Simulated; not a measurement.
**HfO2 (P2_1/c):V_Hf, thermodynamic levels from a 96-atom cell**

Charge states of V_Hf in HfO2 (P2_1/c), set against the band edges. Model: a cell of 96 host atoms with 1 Hf taken out.

Method: place-levels on r2SCAN runs: charge-transition levels and formation energies with image-charge correction and potential alignment at the atomic sites; PAW set soft_1.

## (1) Set-up

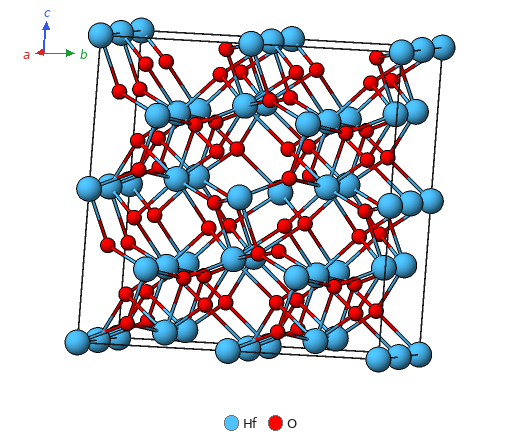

Start, viewed slightly off an axis; hafnium blue, oxygen red. Bonds to atoms that aren't drawn are left out. Some periodic images of atoms are drawn too.

The cell holds 95 atoms: 31 Hf and 64 O. Its edges and angles: a = 10.229 Å, b = 10.363 Å, c = 10.593 Å, α = 90.0°, β = 99.5°, γ = 90.0°. It derives from HfO2 (space group P2_1/c). Nearest the centre at fractional (0.638, 0.521, 0.604): O92 at 2.04 Å, O22 at 2.05 Å, O68 at 2.14 Å, O84 at 2.14 Å, O90 at 2.16 Å, O53 at 2.24 Å, O89 at 2.25 Å, Hf2 at 3.31 Å.

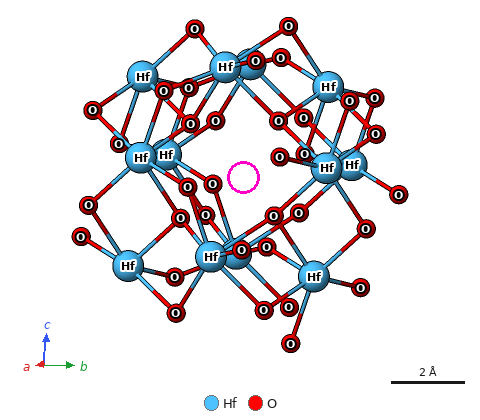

The atoms within 5 Å of the centre. A ring marks the centre wherever it is empty.

Known beforehand: the electronic dielectric constant, principal values (4.69, 5.07, 5.10), and the static one, principal values (14.94, 18.84, 20.97), from a response run on this crystal (DFPT, PBEsol) at that run's own cell.

The cell's shortest repeat is 10.2 Å.

## (2) What was run first

Levels follow from differences of total energies between charge states, each relaxed by itself.

Each atom starts 0.05 Å or so off its site in a random direction. Forces are taken at one point at (¼, ¼, ¼). The cell holds 4 electrons more than the neutral one, with a uniform background that keeps it neutral on the whole.

The sampling was tested on the host first: at the k-points planned (1x1x1 shifted 0.25 0.25 0.25) its energy lies 0.000 eV an atom from the dense-mesh value, under the bound of 0.02 eV set for this test; that bounds the host's error, not the defect's.

One of the inputs; charge, spin and start change from state to state.

qm4.relax/input.yaml

```yaml
crystal:
  lattice:
    - [5.1147261, 0.0, 0.00439019]
    - [0.0, 5.18131446, 0.0]
    - [-0.87521973, 0.0, 5.22383692]
  atoms:
    - { symbol: Hf, position: [0.27617736, 0.45817268, 0.70826145] }
    - { symbol: Hf, position: [0.72382264, 0.95817268, 0.79173855] }
    - { symbol: Hf, position: [0.72382264, 0.54182732, 0.29173855] }
    - { symbol: Hf, position: [0.27617736, 0.04182732, 0.20826145] }
    - { symbol: O, position: [0.44799702, 0.74237159, 0.97842199] }
    - { symbol: O, position: [0.55200298, 0.24237159, 0.52157801] }
    - { symbol: O, position: [0.55200298, 0.25762841, 0.02157801] }
    - { symbol: O, position: [0.44799702, 0.75762841, 0.47842199] }
    - { symbol: O, position: [0.06994267, 0.3334755, 0.34426316] }
    - { symbol: O, position: [0.93005733, 0.8334755, 0.15573684] }
    - { symbol: O, position: [0.93005733, 0.6665245, 0.65573684] }
    - { symbol: O, position: [0.06994267, 0.1665245, 0.84426316] }
  supercell: [2, 2, 2]
  defects: [{ vacancy: 87 }]
total_charge: -4
basis:
  ecutwfc: 500
  xc_grid: 2
hamiltonian:
  xc: r2scan
  pseudopotentials: { kind: paw, paw: { folder: soft_1 } }
kpoints:
  mp_grid: { grid: [1, 1, 1], shift: [0.25, 0.25, 0.25] }
scf:
  occupations: { method: fixed }
  max_iter: 100
output:
  forces: true
  charged_corrections:
    epsilon: [[5.04, 0.0, 0.14], [0.0, 5.07, 0.0], [0.14, 0.0, 4.75]]
    static_epsilon: [[20.65, 0.0, 1.35], [0.0, 18.84, 0.0], [1.35, 0.0, 15.26]]
relax:
  f_tol: 0.02
  max_steps: 80
  random_displacement: { amplitude: 0.05, seed: 2602 }
checkpoint:
  write: "../qm4.relax.run"
  compress: false
  write_wavefunctions: true
  write_every: 100000
```

Command:

```sh
$ dft run input.yaml --threads 10 --pin off --max-ram 37683MiB --backend cuda --events-out ev --progress --plain --runs-dir out
```

Defect states can disperse in a cell of this size, so the energy is taken again at a 2×2×2 shifted mesh, on the relaxed structure.

The run of this state that the levels use, under r2SCAN:

qm4.point/input.yaml

```yaml
crystal:
  checkpoint: "../qm4.relax.run"
  host: checkpoint
total_charge: -4
basis:
  ecutwfc: 500
  xc_grid: 2
hamiltonian:
  xc: r2scan
  pseudopotentials: { kind: paw, paw: { folder: soft_1 } }
kpoints:
  mp_grid: { grid: [2, 2, 2], shift: [0.5, 0.5, 0.5] }
scf:
  occupations: { method: fermi_dirac, width: 0.01 }
  max_iter: 100
output:
  forces: true
  eigenvalues: true
  charged_corrections:
    epsilon: [[5.04, 0.0, 0.14], [0.0, 5.07, 0.0], [0.14, 0.0, 4.75]]
    static_epsilon: [[20.65, 0.0, 1.35], [0.0, 18.84, 0.0], [1.35, 0.0, 15.26]]
    defect_position: [0.638089, 0.520914, 0.604131]
  eigenstates: { localisation: true }
  populations: true
checkpoint:
  read: "../qm4.relax.run"
  write: "../qm4.point.run"
  compress: false
  write_wavefunctions: false
  write_every: 100000
```

Relaxations under r2SCAN at one point at (¼, ¼, ¼); times on 1 × NVIDIA H100 80GB HBM3 with 10 threads of AMD EPYC 7R13 (Zen 3), shared host:

```csv
charge,moment (μB),occupations,outcome,steps,largest displacement against the far atoms (Å),time
−4,0,fixed,converged,6,0.31,13 s
−3,1,fixed,converged,9,0.37,29 s
−2,0,fixed,converged,11,0.33,27 s
−2,2,fixed,converged,9,0.34,32 s
−1,1,fixed,converged,15,0.45,47 s
−1,3,fixed,converged,11,0.40,35 s
0,0,fixed,not converged,-,-,7.2 s
0,0,fermi-dirac,converged,11,0.37,23 s
0,2,fixed,converged,12,0.48,42 s
```

Single points under r2SCAN at a 2×2×2 shifted mesh; times on 1 × NVIDIA H100 80GB HBM3 with 10 threads of AMD EPYC 7R13 (Zen 3), shared host:

```csv
charge,moment (μB),occupations,outcome,time
−4,0,fermi-dirac,converged,11 s
−3,1,fermi-dirac,converged,30 s
−2,0,fermi-dirac,converged,14 s
−2,2,fermi-dirac,converged,28 s
−1,1,fermi-dirac,converged,27 s
−1,3,fermi-dirac,converged,29 s
0,0,fermi-dirac,converged,14 s
0,2,fermi-dirac,converged,31 s
```

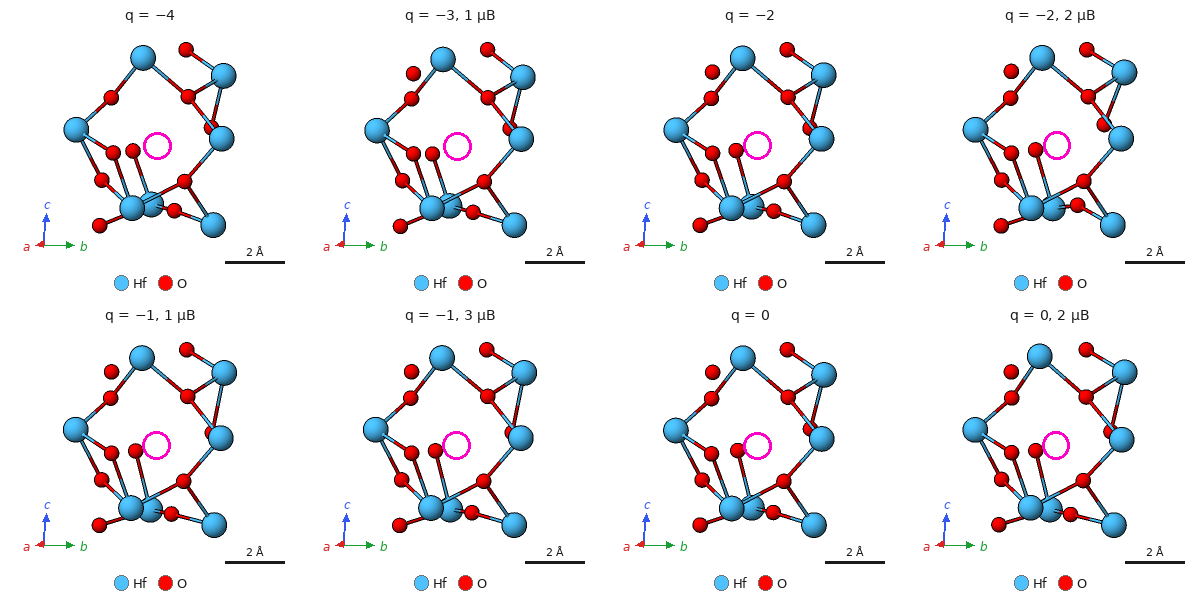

The structures near the centre after relaxation with r2SCAN, by charge. A ring marks the centre wherever it is empty. Bonds to atoms that aren't drawn are left out.

Distances (Å) from the ideal centre to the nearest atoms after relaxation with r2SCAN:

```csv
charge,moment (μB),1.,2.,3.,4.,5.,6.
−4,0,O 2.14,O 2.18,O 2.34,O 2.38,O 2.42,O 2.43
−3,1,O 2.12,O 2.17,O 2.34,O 2.37,O 2.41,O 2.42
−2,0,O 2.12,O 2.22,O 2.32,O 2.40,O 2.42,O 2.42
−2,2,O 2.05,O 2.26,O 2.30,O 2.32,O 2.41,O 2.44
−1,1,O 2.12,O 2.22,O 2.31,O 2.38,O 2.40,O 2.44
−1,3,O 2.12,O 2.21,O 2.31,O 2.38,O 2.40,O 2.44
0,0,O 2.12,O 2.24,O 2.32,O 2.39,O 2.41,O 2.43
0,2,O 2.10,O 2.20,O 2.29,O 2.37,O 2.38,O 2.43
```

## (3) Placing the levels, r2SCAN

A charged cell interacts with its images and the background, and its potential has another zero than the host's. place-levels removes the first by a point-charge model, screened by the static dielectric constant since the ions have relaxed around the charge, and the second by comparing potentials at atoms far from the defect.

The host is a run of the defect-free crystal in the same cutoffs, grids and k-points, so that basis and sampling errors cancel in part in the differences. Its band edges come from a run of the primitive cell that searches the zone for them. The host is run in a cell of 24 atoms on a matching mesh. Chemical potentials are energies per atom of Hf (hcp), run with the same functional and cutoff.

levels.point.yaml

```yaml
host:
  run: host.point.run
  levels_from: { run: edges.point.run }
states: [qm4.point.run, qm3_M1.point.run, qm2.point.run, qm2_M2.point.run, qm1_M1.point.run, qm1_M3.point.run, q0.point.run, q0_M2.point.run]
geometry_from:
  qm4.point.run: qm4.relax.run
  qm3_M1.point.run: qm3_M1.relax.run
  qm2.point.run: qm2.relax.run
  qm2_M2.point.run: qm2_M2.relax.run
  qm1_M1.point.run: qm1_M1.relax.run
  qm1_M3.point.run: qm1_M3.relax.run
  q0.point.run: q0.relax_smeared.run
  q0_M2.point.run: q0_M2.relax.run
  host.point.run: host.relax.run
chemical_potentials:
  Hf:
    energy: -15733.791958
    dataset: "<sha256 of the dataset>"
epsilon:
  - [5.04, 0.0, 0.14]
  - [0.0, 5.07, 0.0]
  - [0.14, 0.0, 4.75]
static_epsilon:
  - [20.65, 0.0, 1.35]
  - [0.0, 18.84, 0.0]
  - [1.35, 0.0, 15.26]
vertical:
  - { from: qm4.point.run, to: qm4.point_neutral.run }
  - { from: qm3_M1.point.run, to: qm3_M1.point_neutral.run }
  - { from: qm2.point.run, to: qm2.point_neutral.run }
  - { from: qm2_M2.point.run, to: qm2_M2.point_neutral.run }
  - { from: qm1_M1.point.run, to: qm1_M1.point_neutral.run }
  - { from: qm1_M3.point.run, to: qm1_M3.point_neutral.run }
```

Command:

```sh
$ dft place-levels levels.point.yaml -- --threads 10 --pin off --max-ram 37683MiB
```

Numbers of over 12 decimals in the logs are rounded to 6 here.

What it wrote:

```text
[... repeated set-up lines and file paths are left out, and long positions are rounded to six places ...]
(0/-1) 0.123 eV above the valence edge, 4.473 eV under the conduction edge
(-1/-2) 0.578 eV above the valence edge, 4.018 eV under the conduction edge
(-2/-3) 0.860 eV above the valence edge, 3.736 eV under the conduction edge
(-3/-4) 0.952 eV above the valence edge, 3.644 eV under the conduction edge
formation energy of charge 0: +17.724 eV with the Fermi level at the valence edge
formation energy of charge -1: +17.847 eV with the Fermi level at the valence edge
formation energy of charge -2: +18.425 eV with the Fermi level at the valence edge
formation energy of charge -3: +19.285 eV with the Fermi level at the valence edge
formation energy of charge -4: +20.237 eV with the Fermi level at the valence edge
vertical -4 to 0: no energy, since no alignment is typed
[...]
of vertical[3].from (qm2_M2.point.run): its displacements don't fall off away from the defect: farther atoms stand 0.026 Å off the host's places. [...]
  vertical[3].to (qm2_M2.point_neutral.run): levels filled in part (TS 0.019 eV): its energy is of no whole electron's
  of vertical[3].to (qm2_M2.point_neutral.run): its displacements don't fall off away from the defect: farther atoms stand 0.026 Å off the host's places. [...]
  of vertical[4].from (qm1_M1.point.run): its displacements don't fall off away from the defect: farther atoms stand 0.029 Å off the host's places. [...]
  vertical[4].to (qm1_M1.point_neutral.run): levels filled in part (TS 0.012 eV): its energy is of no whole electron's
  of vertical[4].to (qm1_M1.point_neutral.run): its displacements don't fall off away from the defect: farther atoms stand 0.029 Å off the host's places. [...]
  of vertical[5].from (qm1_M3.point.run): its displacements don't fall off away from the defect: farther atoms stand 0.029 Å off the host's places. [...]
  vertical[5].to (qm1_M3.point_neutral.run): levels filled in part (TS 0.012 eV): its energy is of no whole electron's
  of vertical[5].to (qm1_M3.point_neutral.run): its displacements don't fall off away from the defect: farther atoms stand 0.029 Å off the host's places. [...]
```

Elapsed: 0.89 s, on 10 threads of AMD EPYC 7R13 (Zen 3), shared host.

Levels between the charges placed, in eV above the valence top:

```csv
,gap (eV),(0/−1),(−1/−2),(−2/−3),(−3/−4)
r2SCAN,4.60,0.12,0.58,0.86,0.95
```

Corrections by state:

```csv
charge,moment (μB),image terms and alignment (eV),band filling (eV),ε used,"over the lowest of its charge, as the program ranks them, band filling apart (eV)"
0,2.0,0.000,-,-,0.000
−1,3.0,0.578,-,"principal values (14.94, 18.84, 20.97)",0.000
−2,2.0,1.317,-,"principal values (14.94, 18.84, 20.97)",0.000
−3,1.0,2.194,-,"principal values (14.94, 18.84, 20.97)",0.000
−4,0.0,3.263,-,"principal values (14.94, 18.84, 20.97)",0.000
0,0.0,0.000,-,-,1.222
−1,1.0,0.578,-,"principal values (14.94, 18.84, 20.97)",0.010
−2,0.0,1.367,-,"principal values (14.94, 18.84, 20.97)",0.747
```

The charged structures listed were also run neutral, and place-levels reads from each pair, by the potential or the spins, how wide the charge is by which they differ; that can be the carrier of either run.

```csv
charge,rms radius (Å),spread where it is widest against the cell (Å),wide from (Å),reading
−1,4.3,2.75,1.79,wide
−2,6.5,4.18,1.81,wide
−3,6.5,4.06,1.75,wide
−4,6.1,3.74,1.75,wide
```

The neutral runs of these pairs need not share the spin of the lowest neutral state, and very wide values only mean spread over the cell.

From the program's caveats on the states, each cut to its opening words:

- charge 0 (2 μB): the far atoms show a dipole or second moment of the defect's charge, for which the correction takes or leaves out 0.082 eV: further moments aren't read, and [...]
- charge 0 (2 μB), −2: its displacements don't fall off away from the defect: farther atoms stand 0.019 Å off the host's places
- charge 0 (2 μB), −1 (3 μB), −2 (2 μB), −3 (1 μB), −1 (1 μB): flagged: stability check not made
- charge −1 (3 μB), −1 (1 μB): it parts from the run at its places by a charge that spreads by about 2.8 Å along one vector (1.8 Å or more is wide), by its potential at epsilon [[5.04, 0, [...]
- charge −1 (3 μB): the far atoms show a dipole or second moment of the defect's charge, for which the correction takes or leaves out 0.137 eV: further moments aren't read, and [...]
- charge −1 (3 μB), −1 (1 μB): its displacements don't fall off away from the defect: farther atoms stand 0.029 Å off the host's places
- charge −2 (2 μB): it parts from the run at its places by a charge that spreads by about 4.2 Å along one vector (1.8 Å or more is wide), by its potential at epsilon [[5.04, 0, [...]
- charge −2 (2 μB): the far atoms show a dipole or second moment of the defect's charge, for which the correction takes or leaves out 0.074 eV: further moments aren't read, and [...]
- charge −2 (2 μB): its displacements don't fall off away from the defect: farther atoms stand 0.026 Å off the host's places
- charge −3 (1 μB): it parts from the run at its places by a charge that spreads by about 4.1 Å along one vector (1.7 Å or more is wide), by its potential at epsilon [[5.04, 0, [...]
- charge −3 (1 μB): its displacements don't fall off away from the defect: farther atoms stand 0.022 Å off the host's places
- charge −4: it parts from the run at its places by a charge that spreads by about 3.7 Å along one vector (1.7 Å or more is wide), by its potential at epsilon [[5.04, 0, [...]
- charge −4: its displacements don't fall off away from the defect: farther atoms stand 0.023 Å off the host's places
- charge 0: its displacements don't fall off away from the defect: farther atoms stand 0.017 Å off the host's places

The host's formation energy from the elements is -3.796 eV per atom; it sets how far the chemical potentials can move.

Limit set by the element alone; other compounds of these elements are not counted. Chemical potentials from the elements' reference states: Hf 0.00 eV, O -5.69 eV. Formation energies (Hf-rich), with the Fermi level at the valence top and at the conduction bottom (gap 4.60 eV):

```csv
charge,at valence top (eV),at conduction bottom (eV),correction included (eV)
0,17.72,17.72,0.00
−1,17.85,13.25,0.58
−2,18.43,9.23,1.32
−3,19.29,5.50,2.19
−4,20.24,1.85,3.26
```

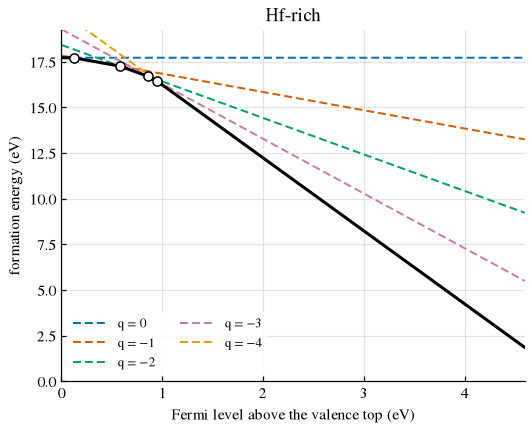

Formation energy against Fermi level; the thick line follows the lowest charge state and circles mark the transition levels.

Limit set by the element alone; other compounds of these elements are not counted. Chemical potentials from the elements' reference states: O 0.00 eV, Hf -11.39 eV. Formation energy by charge state (O-rich; gap 4.60 eV):

```csv
charge,at valence top (eV),at conduction bottom (eV),correction included (eV)
0,6.34,6.34,0.00
−1,6.46,1.86,0.58
−2,7.04,-2.15,1.32
−3,7.90,-5.89,2.19
−4,8.85,-9.53,3.26
```

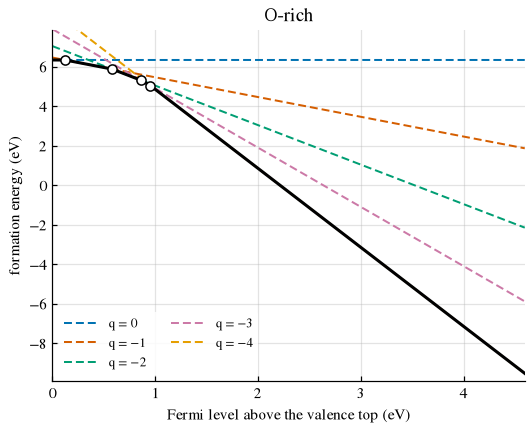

Formation energy against Fermi level; the thick line follows the lowest charge state and circles mark the transition levels.

The charge transition levels (eV, zero at the valence-band top of the host):

```csv
,conduction bottom,valence top
V_Hf,4.60,0.00
```

```csv
,level,energy (eV)
V_Hf,(0/−1),0.12
V_Hf,(−1/−2),0.58
V_Hf,(−2/−3),0.86
V_Hf,(−3/−4),0.95
```

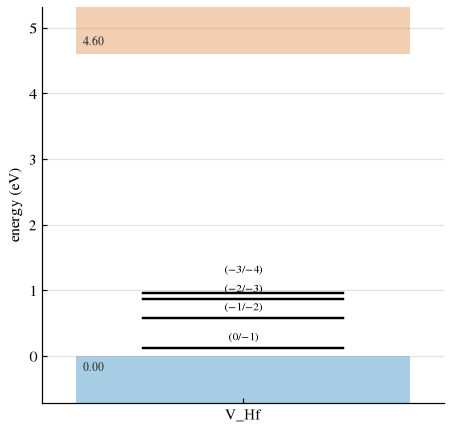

Charge transition levels. Shaded: valence and conduction bands.

## (4) What came out

| Quantity | Value |
| --- | --- |
| gap of the host | 4.60 eV (r2SCAN) |
| level (0/minus 1) | 0.12 eV above the valence top |
| level (minus 1/minus 2) | 0.58 eV above the valence top |
| level (minus 2/minus 3) | 0.86 eV above the valence top |
| level (minus 3/minus 4) | 0.95 eV above the valence top |
| lowest of the charges placed, just above the valence top (0.02 eV) | 0 |
| lowest of the charges placed, just below the conduction bottom (0.02 eV) | −4 |
| lowest formation energy at mid-gap of the charges run, Hf-rich | 11.05 eV |
| lowest formation energy at mid-gap of the charges run, O-rich | -0.34 eV |

In words: Of the charges placed (−4, −3, −2, −1 and 0), the lowest changes at 0.12 eV (0/−1), 0.58 eV (−1/−2), 0.86 eV (−2/−3) and 0.95 eV (−3/−4) above the valence top, in a gap of 4.60 eV. (0/−1), (−1/−2), (−2/−3) and (−3/−4) lie nearer to a band edge than the share of the finite-size correction in them (0.58, 0.74, 0.88 and 1.07 eV), and that correction holds for a localised charge alone. (0/−1) lies 0.12 eV from a band edge, less than the doubt on such levels. Charges above 0 and below −4 were not placed, so these runs say nothing of levels that involve them. States placed: 0 at 2 μB and 0 μB; −1 at 3 μB and 1 μB; −2 at 2 μB and 0 μB; −3 at 1 μB; −4 at 0 μB. Other spin states or structures, where not listed, weren't placed. Corrections reach 3.3 eV, so the cell is small for these charges and their levels are rough. What this leaves open: r2SCAN makes the gap too small and tends to spread out bound carriers; where a gas molecule sets a chemical potential or the host's formation energy, its binding is uncorrected; spin–orbit coupling, which can matter with heavy atoms, is left out; force components of up to 0.12 eV/Å remain in a run at the final settings.

[Logs are printed without paths, hosts, clocks, repeated set-up lines and the standing remarks that a program may print on its own settings, such as how far it seeks lower states.]

[Hosts, paths, dates, database ids (printed as entryN), source tags and the programs' standing remarks are cut or masked in the printed files.]

[Where a table of states has a column of steps, it counts the stored structures, which are thinned; the runs took as many ionic steps or more.]

[A defect's name tells the site on which it was built; relaxed atoms can leave that site.]

[For some hosts the program warned that the k-mesh of the response run may be too coarse for force constants and the static dielectric constant; such warnings are not shown here.]
